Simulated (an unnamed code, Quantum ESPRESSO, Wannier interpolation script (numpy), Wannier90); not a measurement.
# Spin Hall response of NaTiO2

Wanted: a Wannier model of NaTiO2 with spin–orbit coupling and its spin Hall conductivity.

Main program and level: unnamed code; PBE with U = 3 eV on Ti, plane waves, spinors with spin–orbit coupling; Wannier interpolation.

## 1. Starting point

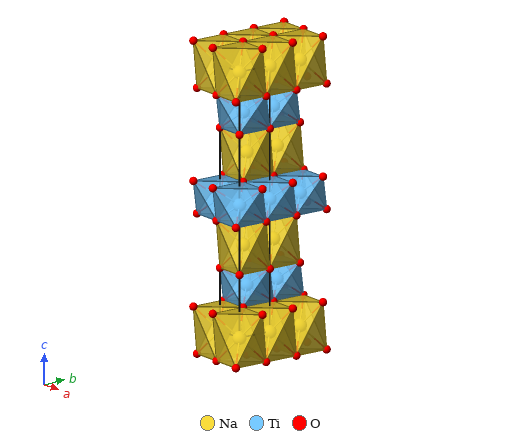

The cell as given, slightly off an axis (sodium yellow, titanium blue, oxygen red). 1×2×1 cells are drawn. This picture shows the conventional cell, with its axes. Some periodic images of atoms are drawn too.

Structure file:

```cif
data_structure
_symmetry_space_group_name_H-M 'P 1'
_symmetry_Int_Tables_number 1
_cell_length_a 5.6724
_cell_length_b 5.6724
_cell_length_c 5.6724
_cell_angle_alpha 30.805
_cell_angle_beta 30.805
_cell_angle_gamma 30.805
_cell_volume 42.45
loop_
_atom_site_label
_atom_site_type_symbol
_atom_site_fract_x
_atom_site_fract_y
_atom_site_fract_z
_atom_site_occupancy
Na1 Na 0.00000 0.00000 0.00000 1
Ti2 Ti 0.50000 0.50000 0.50000 1
O3 O 0.76380 0.76380 0.76380 1
O4 O 0.23620 0.23620 0.23620 1
```

The cell is taken from the Materials Project. The cell comes from a database of computed structures and need not be a phase that has been made.

## 2. Self-consistent run

Without spin–orbit coupling the anomalous Hall conductivity of a collinear magnet vanishes, so the run uses two-component states. It also sets the energy scale for the windows of the Wannier step. With the coupling on, the direction of the moments lowers the symmetry and decides which components may be finite. A path through the zone is solved too, as a test for the model.

Starting order: parallel moments, majority spin along (0.00, 0.00, 1.00).

Contents of input.yaml:

```yaml
crystal:
  lattice:
    - [1.50659145, 0.8698309792, 5.3990454898]
    - [-1.50659145, 0.8698309792, 5.3990454898]
    - [0.0, -1.7396619585, 5.3990454898]
  atoms:
    - { symbol: Na, position: [0.0, 0.0, 0.0] }
    - { symbol: Ti, position: [0.5, 0.5, 0.5], spin: 1.0, spin_axis: [0.0, 0.0, 1.0] }
    - { symbol: O, position: [0.76380361, 0.76380361, 0.76380361] }
    - { symbol: O, position: [0.23619639, 0.23619639, 0.23619639] }
kpoints:
  mp_grid: { grid: [7, 7, 7] }
  band_path:
    path:
      - [0.0, 0.0, 0.0]
      - [0.5, 0.5, 0.5]
      - [0.8160294129, 0.1839705871, 0.5]
      - [0.5, -0.1839705871, 0.1839705871]
      - [0.5, 0.0, 0.0]
      - [0.0, 0.0, 0.0]
    npoints: 15
scf:
  occupations: { method: fermi_dirac, width: 0.05 }
  n_extra_bands: 13
  max_iter: 120
hamiltonian:
  xc: pbe
  pseudopotentials: { kind: nc_fr }
  hubbard: { sites: [{ species: Ti, l: d, u_eff: 3.0 }] }
magnetization:
  noncollinear: true
  spin_orbit: true
basis:
  ecutwfc: 840.0
output:
  write_bands: true
  eigenvalues: true
checkpoint:
  write: ck
```

Run with:

```console
$ dft run input.yaml --threads 4 --pin off --max-ram 9216MiB --backend cpu --events-out ev --progress --plain --runs-dir out
```

Numbers of over 12 decimals in the logs are rounded to 6 here.

The log of the run:

```text
Warning: basis.ecutwfc = 840 eV is below the records' recommended 1197.300995 eV, and the density's cutoff is lower with it unless basis.ecutrho_ratio is high enough to keep the records' density cutoff: compare with a run at a higher cutoff
basis.fft_grid_basis auto: the FFT boxes are laid along the combinations [[1, 0, -1], [0, 1, -1], [0, 0, 1]] of the cell's own vectors, 3.013, 3.013 and 5.672 Å long. The dense box has 30×30×54 points. Along the cell's own vectors, as sized, it would have 54×54×54, 3.24 times as many. Of the 6 symmetry operations that the crystal satisfies within crystal.symmetry.tolerance (time reversal apart; of a slab, those that  [...]
scf.n_extra_bands = 13 over 33 filled bands (N_el = 33.0): the run solves 46 bands
Engine: dft, aarch64-unknown-linux-gnu
Pseudopotentials: kind: nc_fr
Pseudopotential: Na, nc_fr, valence charge 9, recommended cutoff 1197.300995 eV (normal), Na.nc_fr.paw (PseudoDojo's, or run here from an input of PseudoDojo's: the run reads no file of this project's for it)
Pseudopotential: Ti, nc_fr, valence charge 12, recommended cutoff 1142.878222 eV (normal), Ti.nc_fr.paw (PseudoDojo's, or run here from an input of PseudoDojo's: the run reads no file of this project's for it)
Pseudopotential: O, nc_fr, valence charge 6, recommended cutoff 1142.878222 eV (normal), O.nc_fr.paw (PseudoDojo's, or run here from an input of PseudoDojo's: the run reads no file of this project's for it)
Functional definition: PBE
  parameter kappa = 0.804
  parameter beta = 0.066725
  exchange = pbe_x(kappa = kappa, mu = beta*pi^2/3)
  correlation = pbe_c(beta = beta)
Crystal: 4 atoms, lattice volume = 42.452 Å³
Basis set: ecut = 840 eV, 2335 PW (Γ), FFT grids on a1−a3, a2−a3, a3
Bands: 46, of which v1, the nominal top of the filled ones, is band 33 counted from 1 (32 counted from 0)
Symmetry: 6 space group operations + 6 with time reversal
Magnetic group: BNS 166.101 (UNI 1331), of the structure as read, at distance tolerance 3.5e-5 Å
k-points: 44 of 343 (time reversal used)
Projection manifold: j_resolved (fully-relativistic pseudo-atomic orbitals)
Non-local potential: Na, projectors of the file, l = 0: 2, l = 1: 4
Non-local potential: Ti, projectors of the file, l = 0: 2, l = 1: 4, l = 2: 4
Non-local potential: O, projectors of the file, l = 0: 2, l = 1: 4, l = 2: 2
Initial density: superposition of atomic densities (chi_scale 0.1, normalization cell, long waves kept (reshape's long-wave potential 0.11 eV rms))
Starting moments: Σ|m| = 1 μB on 1 of 4 sites
Initial wavefunctions: pseudopotential atomic-orbital guess
Functional: x = pbe(κ = 0.804, μ = 0.219515), c = pbe(β = 0.066725)
SCF iter   1: F=—  HF=-3761.555309 eV  |F-HF|=—  |Δ(HF+E_count)|=         —  Δρ=7.96e-2  dr2=1.40e0  dr2_m=1.14e-1  ethr=3.10e-3  |M|=9.97e-1 ∫|m|=1.10e0 μB  |m|>n=0.0e0 m-floor=0.0e0 τ_xc=0.0e0 mc-row=0.0e0  β_m=0.30  ⟨swp⟩=7.7  Hψ=10122  notcnv=0  defer=32
preconditioner: auto → Kerker (q_TF=auto, 2.616 Å⁻¹)  [metal: Δε(μ)=0.026 eV  Ē_g=11.913 eV  σ=0.050 eV  W_gap=0.13  n_scr=16 (ndim 8)  ℏωp=23.5 eV  f_vac=0.000  D(μ)=1.66/eV (n_scr^D=16)]
spin=Noncollinear: Kerker preconditioning applied to the charge; magnetization (m_x, m_y, m_z) channels mix plain (no charge-response kernel on spin).
SCF iter   2: F=—  HF=-3761.353914 eV  |F-HF|=—  |Δ(HF+E_count)|=   2.01e-1  Δρ=5.34e-2  dr2=7.35e-1  dr2_m=6.42e-2  ethr=3.10e-3  |M|=1.00e0 ∫|m|=1.10e0 μB  |m|>n=0.0e0 m-floor=0.0e0 τ_xc=2.4e-4 mc-row=0.0e0  β_m=0.30  ⟨swp⟩=1.6  Hψ=2413  notcnv=0  defer=81
SCF iter   3: F=—  HF=-3761.160801 eV  |F-HF|=—  |Δ(HF+E_count)|=   1.93e-1  Δρ=2.14e-2  dr2=1.12e-1  dr2_m=3.95e-2  ethr=2.23e-3  |M|=1.00e0 ∫|m|=1.10e0 μB  |m|>n=0.0e0 m-floor=0.0e0 τ_xc=4.4e-4 mc-row=0.0e0  β_m=0.30  ⟨swp⟩=2.0  Hψ=3731  notcnv=0  defer=108
SCF iter   4: F=—  HF=-3761.184994 eV  |F-HF|=—  |Δ(HF+E_count)|=   2.42e-2  Δρ=1.54e-2  dr2=2.72e-2  dr2_m=2.31e-2  ethr=3.40e-4  |M|=1.00e0 ∫|m|=1.11e0 μB  |m|>n=0.0e0 m-floor=0.0e0 τ_xc=6.4e-4 mc-row=0.0e0  β_m=1.00  ⟨swp⟩=2.8  Hψ=3753  notcnv=0  defer=115
SCF iter   5: F=—  HF=-3761.215993 eV  |F-HF|=—  |Δ(HF+E_count)|=   3.10e-2  Δρ=7.04e-3  dr2=8.19e-3  dr2_m=1.91e-3  ethr=8.23e-5  |M|=1.00e0 ∫|m|=1.12e0 μB  |m|>n=0.0e0 m-floor=0.0e0 τ_xc=8.3e-4 mc-row=0.0e0  β_m=0.30  ⟨swp⟩=2.1  Hψ=4235  notcnv=0  defer=122
SCF iter   6: F=—  HF=-3761.227051 eV  |F-HF|=—  |Δ(HF+E_count)|=   1.11e-2  Δρ=5.01e-3  dr2=2.02e-3  dr2_m=2.45e-3  ethr=2.48e-5  |M|=1.00e0 ∫|m|=1.12e0 μB  |m|>n=0.0e0 m-floor=0.0e0 τ_xc=1.0e-3 mc-row=0.0e0  β_m=0.30  ⟨swp⟩=2.0  Hψ=3596  notcnv=0  defer=122
Mixer restart at iter 6: flushing history
spin-set hold released at iteration 6 (site moments contracting): the magnetisation degrees of freedom join the quasi-Newton model from the next iteration; the mixer history was flushed
SCF iter   7: F=—  HF=-3761.235666 eV  |F-HF|=—  |Δ(HF+E_count)|=   8.62e-3  Δρ=5.45e-3  dr2=2.20e-3  dr2_m=2.89e-3  ethr=6.11e-6  |M|=1.00e0 ∫|m|=1.12e0 μB  |m|>n=0.0e0 m-floor=0.0e0 τ_xc=1.2e-3 mc-row=0.0e0  β_m=0.65  ⟨swp⟩=1.0  Hψ=1902  notcnv=0  defer=122
SCF iter   8: F=—  HF=-3761.258452 eV  |F-HF|=—  |Δ(HF+E_count)|=   2.28e-2  Δρ=5.35e-3  dr2=2.40e-3  dr2_m=2.79e-3  ethr=6.11e-6  |M|=1.00e0 ∫|m|=1.11e0 μB  |m|>n=0.0e0 m-floor=0.0e0 τ_xc=1.8e-3 mc-row=0.0e0  β_m=0.40  ⟨swp⟩=2.0  Hψ=3660  notcnv=0  defer=122
SCF iter   9: F=—  HF=-3761.273960 eV  |F-HF|=—  |Δ(HF+E_count)|=   1.55e-2  Δρ=4.53e-3  dr2=1.97e-3  dr2_m=2.00e-3  ethr=6.11e-6  |M|=1.00e0 ∫|m|=1.10e0 μB  |m|>n=0.0e0 m-floor=0.0e0 τ_xc=2.1e-3 mc-row=0.0e0  β_m=0.59  ⟨swp⟩=2.1  Hψ=2767  notcnv=0  defer=122
[...]
SCF iter  30: F=-3761.483730 eV  HF=-3761.453801 eV  |F-HF|=2.99e-2  |Δ(HF+E_count)|=   1.09e-4  Δρ=1.61e-2  dr2=8.28e-4  dr2_m=5.20e-2  ethr=4.33e-10  |M|=1.28e-1 ∫|m|=1.05e0 μB  |m|>n=0.0e0 m-floor=0.0e0 τ_xc=6.8e-2 mc-row=0.0e0  β_m=0.83  ⟨swp⟩=7.2  Hψ=10215  notcnv=0  defer=202
SCF iter  31: F=-3761.479906 eV  HF=-3761.479516 eV  |F-HF|=3.90e-4  |Δ(HF+E_count)|=   2.57e-2  Δρ=1.64e-3  dr2=2.41e-4  dr2_m=2.67e-4  ethr=4.33e-10  |M|=4.12e-1 ∫|m|=1.02e0 μB  |m|>n=0.0e0 m-floor=0.0e0 τ_xc=8.8e-2 mc-row=0.0e0  β_m=0.83  ⟨swp⟩=6.1  Hψ=10138  notcnv=0  defer=200  recentre
SCF iter  32: F=-3761.485852 eV  HF=-3761.485565 eV  |F-HF|=2.87e-4  |Δ(HF+E_count)|=   6.05e-3  Δρ=1.52e-3  dr2=2.22e-4  dr2_m=4.44e-4  ethr=4.33e-10  |M|=2.59e-1 ∫|m|=1.02e0 μB  |m|>n=0.0e0 m-floor=0.0e0 τ_xc=7.5e-2 mc-row=0.0e0  β_m=0.92  ⟨swp⟩=6.0  Hψ=8066  notcnv=0  defer=200
SCF iter  33: F=-3761.489173 eV  HF=-3761.489272 eV  |F-HF|=9.93e-5  |Δ(HF+E_count)|=   3.71e-3  Δρ=1.27e-3  dr2=3.73e-4  dr2_m=3.41e-4  ethr=4.33e-10  |M|=7.78e-2 ∫|m|=1.01e0 μB  |m|>n=0.0e0 m-floor=0.0e0 τ_xc=6.0e-2 mc-row=0.0e0  β_m=0.80  ⟨swp⟩=6.1  Hψ=7819  notcnv=0  defer=200
SCF iter  34: F=-3761.489652 eV  HF=-3761.489437 eV  |F-HF|=2.15e-4  |Δ(HF+E_count)|=   1.65e-4  Δρ=1.38e-3  dr2=2.24e-5  dr2_m=3.72e-4  ethr=4.33e-10  |M|=7.16e-3 ∫|m|=1.01e0 μB  |m|>n=0.0e0 m-floor=0.0e0 τ_xc=5.8e-2 mc-row=0.0e0  β_m=0.90  ⟨swp⟩=5.2  Hψ=6576  notcnv=0  defer=200
SCF iter  35: F=-3761.489711 eV  HF=-3761.489706 eV  |F-HF|=4.92e-6  |Δ(HF+E_count)|=   2.70e-4  Δρ=2.30e-4  dr2=2.76e-6  dr2_m=1.05e-5  ethr=4.33e-10  |M|=2.50e-3 ∫|m|=1.01e0 μB  |m|>n=0.0e0 m-floor=0.0e0 τ_xc=5.7e-2 mc-row=0.0e0  β_m=0.95  ⟨swp⟩=4.2  Hψ=6249  notcnv=0  defer=200
SCF iter  36: F=-3761.489715 eV  HF=-3761.489712 eV  |F-HF|=2.96e-6  |Δ(HF+E_count)|=   5.30e-6  Δρ=1.70e-4  dr2=8.34e-7  dr2_m=5.67e-6  ethr=4.33e-10  |M|=5.67e-3 ∫|m|=1.01e0 μB  |m|>n=0.0e0 m-floor=0.0e0 τ_xc=5.7e-2 mc-row=0.0e0  β_m=0.97  ⟨swp⟩=3.5  Hψ=4121  notcnv=0  defer=200
SCF iter  37: F=-3761.489716 eV  HF=-3761.489715 eV  |F-HF|=6.75e-7  |Δ(HF+E_count)|=   3.42e-6  Δρ=7.94e-5  dr2=1.19e-7  dr2_m=1.25e-6  ethr=4.33e-10  |M|=6.76e-3 ∫|m|=1.01e0 μB  |m|>n=0.0e0 m-floor=0.0e0 τ_xc=5.7e-2 mc-row=0.0e0  β_m=0.99  ⟨swp⟩=3.1  Hψ=4732  notcnv=0  defer=200
SCF iter  38: F=-3761.489716 eV  HF=-3761.489716 eV  |F-HF|=7.18e-9  |Δ(HF+E_count)|=   1.20e-6  Δρ=4.36e-6  dr2=1.74e-8  dr2_m=2.09e-9  ethr=3.03e-10  |M|=8.98e-3 ∫|m|=1.01e0 μB  |m|>n=0.0e0 m-floor=0.0e0 τ_xc=5.7e-2 mc-row=0.0e0  β_m=0.99  ⟨swp⟩=9.3  Hψ=7616  notcnv=0
SCF iter  39: F=-3761.489716 eV  HF=-3761.489716 eV  |F-HF|=4.71e-10  |Δ(HF+E_count)|=   3.51e-9  Δρ=1.21e-6  dr2=1.50e-9  dr2_m=1.29e-10  ethr=5.26e-11  |M|=9.15e-3 ∫|m|=1.01e0 μB  |m|>n=0.0e0 m-floor=0.0e0 τ_xc=5.7e-2 mc-row=0.0e0  ⟨swp⟩=3.0  Hψ=5104  notcnv=0
at 11 of the mixer's solves, the last at iteration 28, it left a direction of its history that read negative out of its fit and stepped the other way along it
SCF 1 converged in 39 iterations: F = -3761.489716 eV  dr2 = 1.50e-9
NSCF: frozen V_eff on 76 k-points
SCF converged after 39 iterations
Magnetization: |M| = 0.0091 μB,  M = (-0.0000, -0.0000, +0.0091) μB
Absolute magnetization: 1.0080 μB (∫|m|)
  site 0: m = (+0.0000, +0.0000, -0.0000) μB, |m| = 0.0000 μB  (R = 0.97 Å)
  site 1: m = (-0.0000, -0.0000, +0.0065) μB, |m| = 0.0065 μB  (R = 0.85 Å)
  site 2: m = (-0.0000, +0.0000, -0.0000) μB, |m| = 0.0000 μB  (R = 0.85 Å)
  site 3: m = (+0.0000, +0.0000, -0.0000) μB, |m| = 0.0000 μB  (R = 0.85 Å)
Free energy (F): -3761.489716 eV
Harris-Foulkes:  -3761.489716 eV  (|F-HF|=4.71e-10)
Internal energy: -3761.489716 eV  (E = F + TS)
E sigma→0 (E₀):  -3761.489716 eV
Entropy (-TS):   -0.000000 eV (-0.000 meV/atom)
Fermi energy:    11.632882 eV
--- Per-component energies (eV) ---
  E_band       = -333.190757
  E_kinetic    = 2002.305486
  E_local      = -2933.859939  (includes V_loc(G=0)·N_el)
  E_nonlocal   = -524.802923
  E_hartree    = 945.720680
  E_xc         = -656.650671
  E_vxc        = -768.334955  (∫ρ·V_xc dr)
  E_hubbard    = 1.808584  (on-site DFT+U / exact-exchange correction)
  E_vhub       = 0.059984  (the Hubbard potential's part of the band-sum identity)
  E_ewald      = -2596.010933
  E_smearing   = -0.000000  (= −TS)
  E_closure    = -0.000000  (closes the sum)
  Σ components = -3761.489716   (vs F -3761.489716, Δ=0.00e0)
--- Hubbard shell moments (per corrected site; Tr N, ν in electrons; μ in μ_B) ---
  shell 0: Tr N=2.3715  μ_S=(+0.0000, -0.0000, +0.0091)  μ_L=(-0.0000, -0.0000, +0.0088)  μ=(+0.0000, -0.0000, +0.0179)  ν=0.6001 (axis n/a)
--- Band table (eV; the first three rows and the last of 44) ---
  k-point 0: bands = [... 29 lower, 8.2336, 8.2471, 8.2705, 9.8327, 13.0309, 13.0413, 13.3162, 13.3163, ... 9 higher]
  k-point 1: bands = [... 29 lower, 7.9721, 7.9743, 8.0256, 10.1369, 13.0790, 13.0962, 13.4156, 13.4428, ... 9 higher]
  k-point 2: bands = [... 29 lower, 7.6290, 7.7426, 7.7570, 10.4082, 12.7626, 13.1126, 13.8394, 13.8789, ... 9 higher]
  k-point 43: bands = [... 29 lower, 7.4243, 7.8557, 7.9620, 10.1058, 13.0484, 13.0738, 13.4784, 13.5360, ... 9 higher]
Occupation matrices written to <dir>
```

The job ended after 81 s (4 threads of Arm Neoverse V1, shared host; peak memory 1.1 GiB).

In the SCF lines HF is the Harris–Foulkes energy and dr2 the Hartree energy of the density residual, in eV; the loop may stop once dr2 is under the threshold and the program's other checks hold. Hψ counts applications of the Hamiltonian.

Numbers from this step:

```yaml
fermi_energy: 11.63 eV
gap_the_smaller_of_mesh_and_path: 1.244 eV
magnetization: 0.009148 μB
```

Spin moment about the atom, smooth weight 0.5 Å wide by atom:

```
atom  x (μB)  y (μB)  z (μB)    size
 Na1  0.0000  0.0000  0.0000  0.0000
 Ti2  0.0000  0.0000  0.0074  0.0074
  O3  0.0000  0.0000  0.0010  0.0010
  O4  0.0000  0.0000  0.0010  0.0010
```

The moments are lost.

The cutoff lies under the one recommended for these potentials, to save time; total energies need not be converged at it.

(Continued in part 2 of 2.)

[Logs and program files are shortened in this print: banners, set-up blocks, solver, clock and traceback lines can be left out without a mark of their own.]

[Logs are printed without paths, hosts, clocks, repeated set-up lines and the standing remarks that a program may print on its own settings, such as how far it seeks lower states.]

[Hosts, paths, dates, database ids (printed as entryN), source tags and the programs' standing remarks are cut or masked in the printed files.]

[Where a cell is said to come from a database of computed structures, the database is the Materials Project.]

[Lattice constants of own cells that a recipe calls measured were typed without a cited source.]

[This study's Quantum ESPRESSO runs used version 7.5.]
